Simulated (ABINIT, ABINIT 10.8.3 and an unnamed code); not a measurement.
**Do two plane-wave codes agree on CsCaF3 (Pm-3m)?**

Wanted: a cross-check of GW on CsCaF3 (Pm-3m) between programs and kinds of potentials.

Calculated with ABINIT 10.8.3 and the unnamed code; LDA and many-body steps on it, plane waves.

## 1. The structure

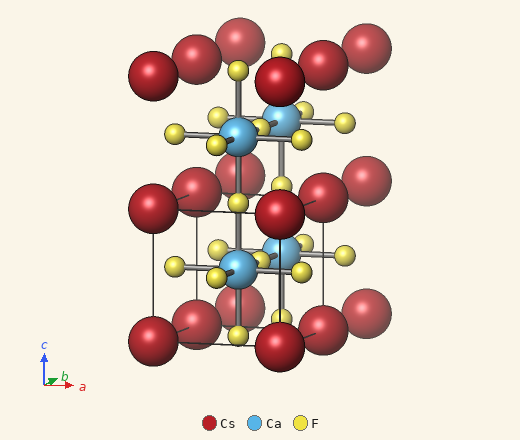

The cell as given, slightly off an axis (caesium red, calcium blue, fluorine yellow). 1×2×2 cells are drawn. Some periodic images of atoms are drawn too.

Coordinates:

```cif
data_structure
_symmetry_space_group_name_H-M 'P 1'
_symmetry_Int_Tables_number 1
_cell_length_a 4.5205
_cell_length_b 4.5205
_cell_length_c 4.5205
_cell_angle_alpha 90.000
_cell_angle_beta 90.000
_cell_angle_gamma 90.000
_cell_volume 92.38
loop_
_atom_site_label
_atom_site_type_symbol
_atom_site_fract_x
_atom_site_fract_y
_atom_site_fract_z
_atom_site_occupancy
Cs1 Cs 0.00000 0.00000 0.00000 1
Ca2 Ca 0.50000 0.50000 0.50000 1
F3 F 0.00000 0.50000 0.50000 1
F4 F 0.50000 0.00000 0.50000 1
F5 F 0.50000 0.50000 0.00000 1
```

The cell and positions are those that the Materials Project relaxed with its own functionals (PBE, PBE+U or r2SCAN), kept fixed. Spin-orbit coupling is left out unless a step names it.

## 2. Empty states on the mesh, 2×2×2 mesh, 186 bands

This step: ABINIT 10.8.3; DFT, LDA, plane waves, norm-conserving pseudopotentials.

The sums over transitions need many empty states on a uniform mesh; this step solves for them.

File run.abi:

```
acell 3*1.0 Angstrom
rprim 
  4.520531030000 0.000000000000 0.000000000000
  0.000000000000 4.520531030000 0.000000000000
  0.000000000000 0.000000000000 4.520531030000
ntypat 3
znucl 55 20 9
natom 5
typat 1 2 3 3 3
xred 
  0.000000000000 0.000000000000 0.000000000000
  0.500000000000 0.500000000000 0.500000000000
  0.000000000000 0.500000000000 0.500000000000
  0.500000000000 0.000000000000 0.500000000000
  0.500000000000 0.500000000000 0.000000000000
pp_dirpath "pseudos"
pseudos "Cs.upf, Ca.upf, F.upf"
ecut 36
ngkpt 2 2 2
nshiftk 1
shiftk 0 0 0
kptopt 1
chksymbreak 0
iscf -2
irdden 1
istwfk *1
nband 186
nbdbuf 16
tolwfr 1e-09
nstep 60
prtvol 0
indata_prefix "in"
outdata_prefix "out"
tmpdata_prefix "tmp"
```

Run with:

```sh
> OMP_NUM_THREADS=1 mpirun -n 4 abinit run.abi > log
```

Numbers of over 12 decimals in the logs are rounded to 6 here.

Output:

```text
.Version 10.8.3 of ABINIT. v10.8.2 released Aug 2026.

 Symmetries : space group Pm -3 m (#221); Bravais cP (primitive cubic)
[... echo of the input left out ...]
== DATASET  1 ==================================================================
-   mpi_nproc: 4, omp_nthreads: 1 (-1 if OMP is not activated)

--- !DatasetInfo
iteration_state: {dtset: 1, }
dimensions: {natom: 5, nkpt: 4, mband: 186, nsppol: 1, nspinor: 1, nspden: 1, mpw: 6488, }
cutoff_energies: {ecut:  36.0, pawecutdg:  -1.0, }
[...]
2.72745    2.72825    2.72825    2.72825    2.73896    2.73896    2.73896    2.77099
   2.77099    2.77099    2.79465    2.79465    2.79466    2.82647    2.82686    2.86392
   2.86508    2.86565
 prteigrs : prtvol=0 or 1, do not print more k-points.

== END DATASET(S) ==============================================================
================================================================================

 -outvars: echo values of variables after computation  --------
            nband         186
             nkpt           4
          spgroup         221
 [... the other variables as echoed above ...]

 Calculation completed.
```

The job ended after 57 s (4 MPI ranks of Arm Neoverse V1, shared host; peak memory 0.43 GiB).

This step gave:

- gap: 6.840 eV
- k of the valence top: 0.5, 0.5, 0.5
- k of the conduction bottom: 0, 0, 0
- least direct gap: 6.864 eV
- k points computed: 4
- lowest point of the top converged band, above the valence top: 74.0585 eV

On this mesh the gap is 6.840 eV.

The density comes from a self-consistent run that is not shown.

## 3. Screening, 2×2×2 mesh, 81 bands, screening to 114.3 eV

The RPA dielectric matrix is built and inverted for each q.

This step: RPA screening on LDA, plane waves, norm-conserving pseudopotentials.

run.abi, as its differences from that of step 2:

```diff
@@ -23,10 +23,11 @@
 chksymbreak 0
-iscf -2
-irdden 1
 istwfk *1
-nband 186
-nbdbuf 16
-tolwfr 1e-09
-nstep 60
-prtvol 0
+occopt 1
+irdwfk 1
+optdriver 3
+nband 81
+ecuteps 4.2
+inclvkb 2
+awtr 1
+symchi 1
 indata_prefix "in"
```

Output:

```text
.Version 10.8.3 of ABINIT. v10.8.2 released Aug 2026.

 Symmetries : space group Pm -3 m (#221); Bravais cP (primitive cubic)
[... echo of the input left out ...]
== DATASET  1 ==================================================================
-   mpi_nproc: 4, omp_nthreads: 1 (-1 if OMP is not activated)

--- !DatasetInfo
iteration_state: {dtset: 1, }
dimensions: {natom: 5, nkpt: 4, mband: 81, nsppol: 1, nspinor: 1, nspden: 1, mpw: 6488, }
cutoff_energies: {ecut:  36.0, pawecutdg:  -1.0, }
electrons: {nelect:   4.00000000E+01, charge:   0.00000000E+00, occopt:   1.00000000E+00, tsmear:   1.00000000E-02, }

 SCREENING: Calculation of the susceptibility and dielectric matrices

 Based on a program developped by R.W. Godby, V. Olevano, G. Onida, and L. Reining.
 Incorporated in ABINIT by V. Olevano, G.-M. Rignanese, and M. Torrent.
.Using double precision arithmetic ; gwpc =  8

[... cell and pseudopotentials left out ...]
--------------------------------------------------------------------------------

 ==== K-mesh for the wavefunctions ====
 Number of points in the irreducible wedge :     4
[... list of points left out ...]
 Together with 48 symmetry operations and time-reversal symmetry
 yields     8 points in the full Brillouin Zone.

 ==== Q-mesh for the screening function ====
 Number of points in the irreducible wedge :     4
[... list of points left out ...]
 Together with 48 symmetry operations and time-reversal symmetry
 yields     8 points in the full Brillouin Zone.

 setmesh: FFT mesh size selected  =    32x   32x   32
          total number of points  =        32768

 vcoul_init : cutoff-mode = AUXILIARY_FUNCTION
 q-points for optical limit:   1
     1)      0.000010    0.000020    0.000030

- screening: taking advantage of time-reversal symmetry
- Maximum band index for partially occupied states nbvw = 20
- Remaining bands to be divided among processors   nbcw = 61
- Number of bands treated by each node ~15

 Number of electrons calculated from density =   40.0000; Expected =   40.0000
 average of density, n =  0.064165
 r_s =    1.5495
 omega_plasma =   24.4345 [eV]

 calculating chi0 at frequencies [eV] :
  1    0.000000E+00    0.000000E+00
  2    0.000000E+00    2.443448E+01

--------------------------------------------------------------------------------
  q-point number  1        q = ( 0.000000, 0.000000, 0.000000) [r.l.u.]
--------------------------------------------------------------------------------
[... chi0 elements left out ...]
 For q-point:  0.000010 0.000020 0.000030
  dielectric constant =   2.3854
  dielectric constant without local fields =   2.6395

  Average fulfillment of the sum rule on Im[epsilon] for q-point    1 :     41.24  [%]
[... wings left out ...]
  q-point number  2        q = ( 0.500000, 0.000000, 0.000000) [r.l.u.]
--------------------------------------------------------------------------------
[... chi0 elements left out ...]
  Average fulfillment of the sum rule on Im[epsilon] for q-point    2 :     49.79  [%]

 [... 2 further q-points ...]
```

Elapsed: 13 s, on 4 MPI ranks; peak memory 0.92 GiB; 50 s of CPU time.

This step gave:

```
ε∞ with local fields, on this mesh, along the program's q direction : 2.385
the same without local fields                                       : 2.639
plasma frequency                                                    : 24.43 eV
plane waves in the screening matrix                                 : 251
```

Local fields lower ε∞ by 10 %. On a Γ-centred mesh this coarse the value itself is usually too large, while a short band sum pulls it down.

## 4. ABINIT, norm-conserving, Godby-Needs plasmon pole

The self-energy is evaluated for the states that the input lists, and the levels follow from it, in one-shot runs by the linearised quasiparticle equation.

This step: G0W0 on LDA, plane waves, norm-conserving pseudopotentials.

run.abi, as its differences from that of step 3:

```diff
@@ -26,8 +26,17 @@
 irdwfk 1
-optdriver 3
+optdriver 4
 nband 81
+gwcalctyp 0
+ecutsigx 36
+symsigma 1
+nkptgw 2
+kptgw 
+  0.5000000000 0.5000000000 0.5000000000
+  0.0000000000 0.0000000000 0.0000000000
+bdgw 
+  18 23
+  18 23
 ecuteps 4.2
-inclvkb 2
-awtr 1
-symchi 1
+irdscr 1
+ppmodel 1
 indata_prefix "in"
```

Output:

```text
.Version 10.8.3 of ABINIT. v10.8.2 released Aug 2026.

 Symmetries : space group Pm -3 m (#221); Bravais cP (primitive cubic)
[... echo of the input left out ...]
== DATASET  1 ==================================================================
-   mpi_nproc: 4, omp_nthreads: 1 (-1 if OMP is not activated)

--- !DatasetInfo
iteration_state: {dtset: 1, }
dimensions: {natom: 5, nkpt: 4, mband: 81, nsppol: 1, nspinor: 1, nspden: 1, mpw: 6488, }
cutoff_energies: {ecut:  36.0, pawecutdg:  -1.0, }
electrons: {nelect:   4.00000000E+01, charge:   0.00000000E+00, occopt:   1.00000000E+00, tsmear:   1.00000000E-02, }

 SIGMA: Calculation of the GW corrections

 Based on a program developped by R.W. Godby, V. Olevano, G. Onida, and L. Reining.
 Incorporated in ABINIT by V. Olevano, G.-M. Rignanese, and M. Torrent.
.Using double precision arithmetic ; gwpc =  8

[... cell and pseudopotentials left out ...]
--------------------------------------------------------------------------------

 ==== K-mesh for the wavefunctions ====
 Number of points in the irreducible wedge :     4
[... list of points left out ...]
 Together with 48 symmetry operations and time-reversal symmetry
 yields     8 points in the full Brillouin Zone.

 ==== Q-mesh for screening function ====
 Number of points in the irreducible wedge :     4
[... list of points left out ...]
 Together with 48 symmetry operations and time-reversal symmetry
 yields     8 points in the full Brillouin Zone.

 vcoul_init : cutoff-mode = AUXILIARY_FUNCTION
 q-points for optical limit:   1
     1)      0.000010    0.000020    0.000030
 setmesh: FFT mesh size selected  =    48x   48x   48
          total number of points  =       110592

 Number of electrons calculated from density =   40.0000; Expected =   40.0000
 average of density, n =  0.064165
 r_s =    1.5495
 omega_plasma =   24.4345 [eV]

 === KS Band Gaps ===
  >>>> For spin  1
   Minimum direct gap =   6.8644 [eV], located at k-point      :   0.0000  0.0000  0.0000
   Fundamental gap    =   6.8403 [eV], Top of valence bands at :   0.5000  0.5000  0.5000
                                       Bottom of conduction at :   0.0000  0.0000  0.0000
 SIGMA fundamental parameters:
 PLASMON POLE MODEL  1
 number of plane-waves for SigmaX                 6451
 number of plane-waves for SigmaC and W            251
 number of plane-waves for wavefunctions          6451
 number of bands                                    81
 number of independent spin polarizations            1
 number of spinorial components                      1
 number of k-points in IBZ                           4
 number of q-points in IBZ                           4
 number of symmetry operations                      48
 number of k-points in BZ                            8
 number of q-points in BZ                            8
 number of frequencies for dSigma/dE                 9
 frequency step for dSigma/dE [eV]                0.25
 number of omega for Sigma on real axis              0
 max omega for Sigma on real axis  [eV]           0.00
 zcut for avoiding poles [eV]                     0.10

 EPSILON^-1 parameters (SCR file):
 dimension of the eps^-1 matrix on file            251
 dimension of the eps^-1 matrix used               251
 number of plane-waves for wavefunctions          6451
 number of bands                                    81
 number of q-points in IBZ                           4
 number of frequencies                               2
 number of real frequencies                          1
 number of imag frequencies                          1

 matrix elements of self-energy operator (all in [eV])

 Perturbative Calculation

--- !SelfEnergy_ee
iteration_state: {dtset: 1, }
kpoint     : [   0.500,    0.500,    0.500, ]
spin       : 1
KS_gap     :    8.824
QP_gap     :   12.475
Delta_QP_KS:    3.651
data: !SigmaeeData |
     Band     E0 <VxcDFT>   SigX SigC(E0)      Z dSigC/dE  Sig(E)    E-E0       E
       18   0.152 -21.956 -29.477   5.424   0.794  -0.259 -23.621  -1.665  -1.513
       19   0.152 -21.956 -29.477   5.424   0.794  -0.259 -23.621  -1.665  -1.513
       20   0.152 -21.956 -29.477   5.424   0.794  -0.259 -23.621  -1.665  -1.513
       21   8.976  -9.539  -4.486  -2.796   0.879  -0.137  -7.553   1.986  10.962
       22   8.976  -9.539  -4.486  -2.796   0.879  -0.137  -7.553   1.986  10.962
       23   8.976  -9.539  -4.486  -2.796   0.879  -0.137  -7.553   1.986  10.962

--- !SelfEnergy_ee
iteration_state: {dtset: 1, }
kpoint     : [   0.000,    0.000,    0.000, ]
spin       : 1
KS_gap     :    6.864
QP_gap     :   10.389
Delta_QP_KS:    3.524
data: !SigmaeeData |
     Band     E0 <VxcDFT>   SigX SigC(E0)      Z dSigC/dE  Sig(E)    E-E0       E
[...]
21   6.993  -9.484  -4.516  -2.852   0.883  -0.132  -7.615   1.870   8.862
       22   8.181  -8.906  -3.995  -2.751   0.883  -0.133  -6.999   1.907  10.088
       23   8.181  -8.906  -3.995  -2.751   0.883  -0.133  -6.999   1.907  10.088

== END DATASET(S) ==============================================================
================================================================================

 -outvars: echo values of variables after computation  --------
           etotal      0.0000000000E+00
            nband          81
             nkpt           4
          spgroup         221
 [... the other variables as echoed above ...]

 Calculation completed.
```

Elapsed: 7.5 s, on 4 MPI ranks; peak memory 0.78 GiB.

This step gave:

```
G0W0 gap on the points computed              : 10.38 eV
starting gap on the mesh                     : 6.840 eV
k of the valence top                         : 0.5, 0.5, 0.5
k of the conduction bottom                   : 0, 0, 0
Z at the valence top                         : 0.794
Z at the conduction bottom                   : 0.883
least direct G0W0 gap on the computed points : 10.39 eV
```

The gap on the mesh goes from 6.84 eV to 10.38 eV, a correction of +3.53 eV.

## 5. Screening, 2×2×2 mesh, 81 bands, screening to 114.3 eV

This step: RPA screening on LDA, plane waves, norm-conserving pseudopotentials.

run.abi, as its differences from that of step 4:

```diff
@@ -26,17 +26,14 @@
 irdwfk 1
-optdriver 4
+optdriver 3
 nband 81
-gwcalctyp 0
-ecutsigx 36
-symsigma 1
-nkptgw 2
-kptgw 
-  0.5000000000 0.5000000000 0.5000000000
-  0.0000000000 0.0000000000 0.0000000000
-bdgw 
-  18 23
-  18 23
 ecuteps 4.2
-irdscr 1
-ppmodel 1
+inclvkb 2
+awtr 1
+symchi 1
+gwcalctyp 2
+nfreqre 16
+freqremax 40 eV
+nfreqim 8
+spmeth 1
+nomegasf 120
 indata_prefix "in"
```

Output:

```text
.Version 10.8.3 of ABINIT. v10.8.2 released Aug 2026.

 Symmetries : space group Pm -3 m (#221); Bravais cP (primitive cubic)
[... echo of the input left out ...]
== DATASET  1 ==================================================================
-   mpi_nproc: 4, omp_nthreads: 1 (-1 if OMP is not activated)

--- !DatasetInfo
iteration_state: {dtset: 1, }
dimensions: {natom: 5, nkpt: 4, mband: 81, nsppol: 1, nspinor: 1, nspden: 1, mpw: 6488, }
cutoff_energies: {ecut:  36.0, pawecutdg:  -1.0, }
electrons: {nelect:   4.00000000E+01, charge:   0.00000000E+00, occopt:   1.00000000E+00, tsmear:   1.00000000E-02, }

 SCREENING: Calculation of the susceptibility and dielectric matrices

 Based on a program developped by R.W. Godby, V. Olevano, G. Onida, and L. Reining.
 Incorporated in ABINIT by V. Olevano, G.-M. Rignanese, and M. Torrent.
.Using double precision arithmetic ; gwpc =  8

[... cell and pseudopotentials left out ...]
--------------------------------------------------------------------------------

 ==== K-mesh for the wavefunctions ====
 Number of points in the irreducible wedge :     4
[... list of points left out ...]
 Together with 48 symmetry operations and time-reversal symmetry
 yields     8 points in the full Brillouin Zone.

 ==== Q-mesh for the screening function ====
 Number of points in the irreducible wedge :     4
[... list of points left out ...]
 Together with 48 symmetry operations and time-reversal symmetry
 yields     8 points in the full Brillouin Zone.

 setmesh: FFT mesh size selected  =    32x   32x   32
          total number of points  =        32768

 vcoul_init : cutoff-mode = AUXILIARY_FUNCTION
 q-points for optical limit:   1
     1)      0.000010    0.000020    0.000030

- screening: taking advantage of time-reversal symmetry
- Maximum band index for partially occupied states nbvw = 20
- Remaining bands to be divided among processors   nbcw = 61
- Number of bands treated by each node ~15

 Number of electrons calculated from density =   40.0000; Expected =   40.0000
 average of density, n =  0.064165
 r_s =    1.5495
 omega_plasma =   24.4345 [eV]

 calculating chi0 at frequencies [eV] :
  1    0.000000E+00    0.000000E+00
  2    2.666667E+00    0.000000E+00
  3    5.333333E+00    0.000000E+00
[...]
23    0.000000E+00    6.223037E+01
 24    0.000000E+00    8.762104E+01

--------------------------------------------------------------------------------
  q-point number  1        q = ( 0.000000, 0.000000, 0.000000) [r.l.u.]
--------------------------------------------------------------------------------
[... chi0 elements left out ...]
  [... further frequencies ...]

 No. of calculated frequencies >  15, stop printing
 For q-point:  0.000010 0.000020 0.000030
  dielectric constant =   2.4014
  dielectric constant without local fields =   2.6558

  Average fulfillment of the sum rule on Im[epsilon] for q-point    1 :     41.24  [%]
[... wings left out ...]
  q-point number  2        q = ( 0.500000, 0.000000, 0.000000) [r.l.u.]
--------------------------------------------------------------------------------
[... chi0 elements left out ...]
  [... further frequencies ...]

 No. of calculated frequencies >  15, stop printing
  Average fulfillment of the sum rule on Im[epsilon] for q-point    2 :     49.79  [%]

 [... 2 further q-points ...]
```

Elapsed: 16 s, on 4 MPI ranks; peak memory 1.3 GiB; 62 s of CPU time.

Numbers from this step:

| Quantity | Value |
| --- | --- |
| ε∞ with local fields, on this mesh, along the program's q direction | 2.401 |
| the same without local fields | 2.656 |
| plasma frequency | 24.43 eV |
| plane waves in the screening matrix | 251 |

(Continued in part 2 of 2.)

[Paths, hosts, dates, memory and timing lines, banners, echoed tables and standing remarks are left out of the program output.]

[Logs are printed without paths, hosts, clocks, repeated set-up lines and the standing remarks that a program may print on its own settings, such as how far it seeks lower states.]

[Runs of the session that timed out or met a known fault of the program may be left out.]

[Hosts, paths, dates, database ids (printed as entryN), source tags and the programs' standing remarks are cut or masked in the printed files.]

[G0W0 gaps are taken among the corrected bands and points alone; a level outside them can change the order at an edge.]

[Where the unnamed code stands beside ABINIT at settings called matched, ABINIT's density can come from a denser mesh and the files from another edition; pairs whose starting gaps differed by over 0.03 eV were left out, so agreement reads better than it is.]
